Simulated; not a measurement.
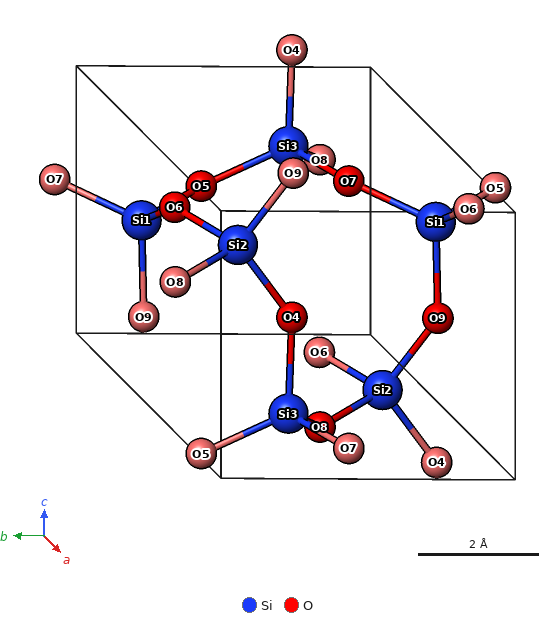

Fig. 1: The structure (ball-and-stick view of the cell of the calculation, seen at an oblique angle; neighbours outside the cell are drawn fainter; atoms are numbered from 1 in the order of the input). An atom can appear more than once, as a periodic image. Near neighbours in the periodic cell (some may lie outside the picture): Si has 4 O at 1.62 to 1.64 Å; O has 2 Si at 1.62 to 1.64 Å.

# SiO2: single-point calculation

The run: single-point calculation of SiO2 (P3₂21, 9 atoms in the cell). Method and program: DFT, PBE, dispersion d3bj, plane waves, PAW, no spin polarisation.

The structure derives from an entry of the Crystallography Open Database. Figures and captions count atoms from 1; the log counts them from 0 in places.

**Input**
```yaml
crystal:
  lattice:
    - [4.9152816797, 0.0, 0.0]
    - [-2.4576408399, 4.2567588014, 0.0]
    - [0.0, 0.0, 5.4220874377]
  atoms:
    - { symbol: Si, position: [0.450860509, 0.0, 0.6666666667] }
    - { symbol: Si, position: [0.0, 0.450860509, 0.3333333333] }
    - { symbol: Si, position: [0.549139491, 0.549139491, 0.0] }
    - { symbol: O, position: [0.2705260405, 0.4001792022, 0.2096751463] }
    - { symbol: O, position: [0.5998207978, 0.8703468383, 0.876341813] }
    - { symbol: O, position: [0.1296531617, 0.7294739595, 0.5430084797] }
    - { symbol: O, position: [0.4001792022, 0.2705260405, 0.7903248537] }
    - { symbol: O, position: [0.8703468383, 0.5998207978, 0.123658187] }
    - { symbol: O, position: [0.7294739595, 0.1296531617, 0.4569915203] }
basis:
  ecutwfc: 420
  xc_grid: 3
kpoints:
  mp_grid: { grid: [8, 8, 5] }
hamiltonian:
  xc: pbe
  dispersion: d3bj
scf:
  occupations: { method: gaussian, width: 0.05 }
output:
  forces: true
  eigenvalues: true
  stress: true
```

Launched with:
```bash
dft run input.yaml --threads 2 --pin off --max-ram 5120MiB --backend cpu --events-out ev --progress --plain --runs-dir out
```

**Output**
```
Engine: dft, x86_64-unknown-linux-gnu
Pseudopotentials: kind: paw
Pseudopotential: Si, paw, valence charge 4, recommended cutoff 420 eV (normal), Si.paw
Pseudopotential: O, paw, valence charge 6, recommended cutoff 420 eV (normal), O.paw
Functional definition: PBE
  parameter kappa = 0.804
  parameter beta = 0.06672455060314922
  exchange = pbe_x(kappa = kappa, mu = beta*pi^2/3)
  correlation = pbe_c(beta = beta)
Crystal: 9 atoms, lattice volume = 113.447 Å³
Basis set: ecut = 420 eV, 2209 PW (Γ), exchange–correlation on 108×108×120 points (27 copies of the dense FFT grid, shifted against one another)
Bands: 33, of which v1, the nominal top of the filled ones, is band 24 counted from 1 (23 counted from 0)
Symmetry: 6 space group operations
Space group: P3221 (ITA 154), of the structure as read, at distance tolerance 4.8e-5 Å
k-points: 40 of 320 (time reversal used)
Non-local potential: Si, projectors of the file, l = 0: 2, l = 1: 2, l = 2: 2
Non-local potential: O, projectors of the file, l = 0: 2, l = 1: 2, l = 2: 1
PAW form: soft (Blöchl's): semilocal exchange-correlation on the pseudo side does not see the compensation charge
PAW one-centre angular grid: Si, 110 points (default); XC on 64 Gauss nodes
PAW one-centre angular grid: O, 110 points (default); XC on 64 Gauss nodes
Initial density: superposition of atomic densities (neutral atoms: chi_scale 0, normalization atom), corrected by the library's trained network
Initial wavefunctions: pseudopotential atomic-orbital guess
Functional: x = pbe(κ = 0.804, μ = 0.2195149727645171), c = pbe(β = 0.06672455060314922)
SCF iter   1: F=—  HF=-5323.250277 eV  |F-HF|=—  |Δ(HF+E_count)|=         —  Δρ=1.32e-3  dr2=7.53e-4  ethr=1.77e-3  ⟨swp⟩=6.5  Hψ=6882  notcnv=0  defer=20
preconditioner: auto → Resta (q_TF=auto, 2.364 Å⁻¹)  ε∞=3.1  [insulator: Δε(μ)=5.696 eV  Ē_g=16.646 eV  σ=0.050 eV  W_gap=1.00  n_scr=22 (ndim 8)  ℏωp=24.2 eV  f_vac=0.093  D(μ)=0.00/eV (n_scr^D=0)  ε∞_Penn≈3.1]
SCF iter   2: F=—  HF=-5323.253429 eV  |F-HF|=—  |Δ(HF+E_count)|=   3.15e-3  Δρ=6.59e-4  dr2=1.40e-4  ethr=1.57e-6  ⟨swp⟩=2.9  Hψ=2894  notcnv=0  defer=76
SCF iter   3: F=—  HF=-5323.254031 eV  |F-HF|=—  |Δ(HF+E_count)|=   6.02e-4  Δρ=1.76e-4  dr2=1.44e-5  ethr=2.91e-7  ⟨swp⟩=2.0  Hψ=1911  notcnv=0  defer=38
automatic band count: iteration 3 solves 32 bands in place of 33: the levels show a gap, and the empty bands left out lie too high to hold charge; the band table lists the bands solved (type scf.n_extra_bands for more)
SCF iter   4: F=—  HF=-5323.254082 eV  |F-HF|=—  |Δ(HF+E_count)|=   5.08e-5  Δρ=3.83e-5  dr2=1.02e-6  ethr=3.00e-8  ⟨swp⟩=2.0  Hψ=2184  notcnv=0  defer=38
iter 5 did not close the SCF: its close was put off for the readings that it lacked (scf_convergence_deferred on its scf_iter line)
SCF iter   5: F=-5323.254084 eV  HF=-5323.254084 eV  |F-HF|=8.58e-9  |Δ(HF+E_count)|=   2.07e-6  Δρ=8.58e-6  dr2=5.64e-8  ethr=2.13e-9  ⟨swp⟩=2.0  Hψ=2146  notcnv=0  defer=38
SCF iter   6: F=-5323.254084 eV  HF=-5323.254084 eV  |F-HF|=4.46e-9  |Δ(HF+E_count)|=   9.57e-9  Δρ=3.22e-6  dr2=9.30e-9  ethr=1.18e-10  ⟨swp⟩=6.7  Hψ=5544  notcnv=0
SCF 1 converged in 6 iterations: F = -5323.254084 eV  dr2 = 9.30e-9
  greatest PAW one-centre occupation: 0.862 electrons in one spin orbital (limit 2), on the O atom at site 8 (counted from 0), in its partial waves of l = 0
SCF converged after 6 iterations
Free energy (F): -5323.254084 eV
Harris-Foulkes:  -5323.254084 eV  (|F-HF|=4.46e-9)
Internal energy: -5323.254084 eV  (E = F + TS)
E sigma→0 (E₀):  -5323.254084 eV
Fermi energy:    5.399042 eV
--- Per-component energies (eV) ---
  E_band       = -200.364562
  E_kinetic    = 1204.561648
  E_local      = -2891.245355  (includes V_loc(G=0)·N_el)
  E_nonlocal   = 359.587161
  E_hartree    = 1033.140061
  E_xc         = -612.203759
  E_vxc        = -710.552648  (∫ρ·V_xc dr)
  E_paw        = -2493.022017  (= ΣΔE_a)
  E_vpaw       = -229.009022  (= ΣTr[D̂ρ^β])
  E_aug_tail   = 0.015404  (compensation charges beyond the density's cutoff)
  E_ewald      = -1922.801366
  E_disp       = -1.285862  (pairwise vdW)
  E_smearing   = -0.000000  (= −TS)
  E_closure    = -0.000000  (closes the sum)
  Σ components = -5323.254084   (vs F -5323.254084, Δ=0.00e0)
--- Forces (eV/Å), atoms counted from 1 ---
  atom   1  Si     0.92854402     0.00000000     0.00000000
  atom   2  Si    -0.46427201     0.80414271    -0.00000000
  atom   3  Si    -0.46427201    -0.80414271    -0.00000000
  atom   4  O     -0.04901613     0.32188216     0.38495321
  atom   5  O     -0.25425007    -0.20339029     0.38495321
  atom   6  O      0.30326619    -0.11849187     0.38495321
  atom   7  O      0.30326619     0.11849187    -0.38495321
  atom   8  O     -0.04901613    -0.32188216    -0.38495321
  atom   9  O     -0.25425007     0.20339029    -0.38495321
  max |Σ_I F_I| component: 1.67e-16 eV/Å
--- Stress (GPa, compression-positive) ---
       -1.656458       0.000000      -0.000000
        0.000000      -1.656458      -0.000000
       -0.000000      -0.000000       0.305988
  P = ⅓ Tr σ = -1.0023 GPa (-10.023 kbar)
--- Band table (eV; the first three rows and the last of 40) ---
  k-point 0: bands = ["-16.7157", "-15.2224", "-15.2224", "-14.6211", "-14.6211", "-14.4814", "-5.5332", "-5.5332", "-2.9674", "-2.6769", "-2.4085", "-2.4085", "-0.2039", "-0.2039", "-0.1682", "0.0351", "1.1173", "1.1173", "1.3323", "1.4409", "1.4409", "1.9230", "2.3067", "2.3067", "8.2475", "11.5831", "11.5831", "12.3763", "12.3763", "13.4070", "13.5773", "14.4209"]
  k-point 1: bands = ["-16.6385", "-15.6541", "-14.8575", "-14.6351", "-14.5945", "-14.4920", "-6.1904", "-4.7136", "-3.0111", "-2.7896", "-2.7177", "-2.0466", "-0.3091", "-0.1478", "-0.0248", "0.1871", "0.9247", "1.1055", "1.1704", "1.1821", "1.4484", "2.0149", "2.2834", "2.4805", "8.6429", "11.1794", "12.0389", "12.1722", "12.3359", "13.2406", "13.5039", "14.0826"]
  k-point 2: bands = ["-16.4156", "-16.0728", "-14.6565", "-14.6280", "-14.5581", "-14.5204", "-6.5577", "-3.8926", "-3.2483", "-2.9764", "-2.9192", "-1.7609", "-0.1994", "-0.0644", "0.0373", "0.3943", "0.5799", "0.7963", "0.9515", "1.1874", "1.3085", "2.2408", "2.4042", "2.4579", "9.5944", "10.6127", "11.9178", "12.0847", "12.5910", "12.7328", "13.6227", "13.7812"]
  k-point 39: bands = ["-16.1436", "-15.6414", "-15.3706", "-14.6876", "-14.6620", "-14.5954", "-5.3068", "-4.6758", "-3.9757", "-2.5657", "-2.2768", "-2.1976", "-0.5760", "-0.3409", "-0.1053", "0.5859", "0.6846", "0.8135", "1.4791", "1.5270", "1.6655", "1.8751", "2.0390", "2.2245", "10.9896", "11.6494", "11.9248", "12.4694", "12.5731", "12.7266", "13.2893", "13.5665"]
```

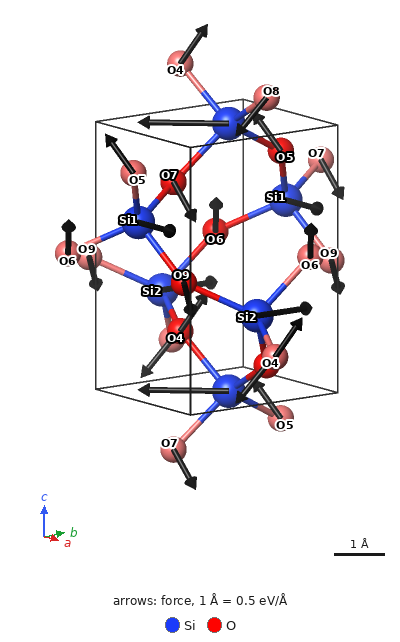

Fig. 2: Forces on the atoms as black arrows (ball-and-stick view of the cell of the calculation, seen slightly off an axis; neighbours outside the cell are drawn fainter; atoms are numbered from 1 in the order of the input). The largest act on all 3 Si atoms (0.93 eV/Å); all 6 O atoms (0.50 eV/Å). The geometry is not a stationary point of this energy.

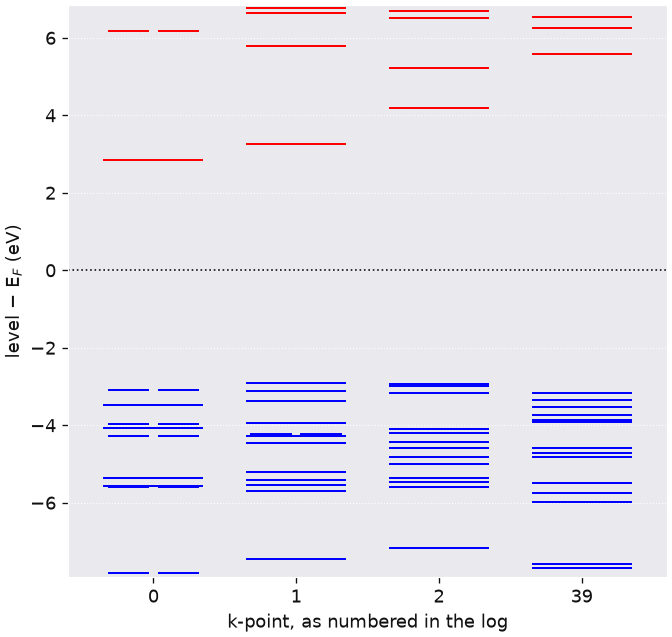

Fig. 3: Kohn–Sham levels near the Fermi level (dotted) at the few k-points that the log prints; levels within 0.02 eV of each other stand side by side. Among these points the highest filled and lowest empty levels are 5.77 eV apart; the gap on the full mesh, 5.70 eV, has an edge at a point that isn't printed.

**Key numbers**

- outcome: converged
- space group (tolerance 0.01 Å): P3₂21 (154)
- electrons treated: 48
- free energy: −5323.2541 eV
- Fermi energy: 5.399 eV
- gap on the k-point mesh: 5.70 eV
- pressure: −1.00 GPa
- largest force (length of the vector): 0.929 eV/Å
- hardware: 2 threads of Intel Xeon (Granite Rapids), 192 GiB of memory available, shared host
- wall time: 3.1 s (CPU time 6 s)
- peak memory: 0.46 GiB

**Remarks**

Settings chosen away from the usual ones: basis.xc_grid set to 3; kpoints.mp_grid.grid set to [8, 8, 5] (from [6, 6, 4]).
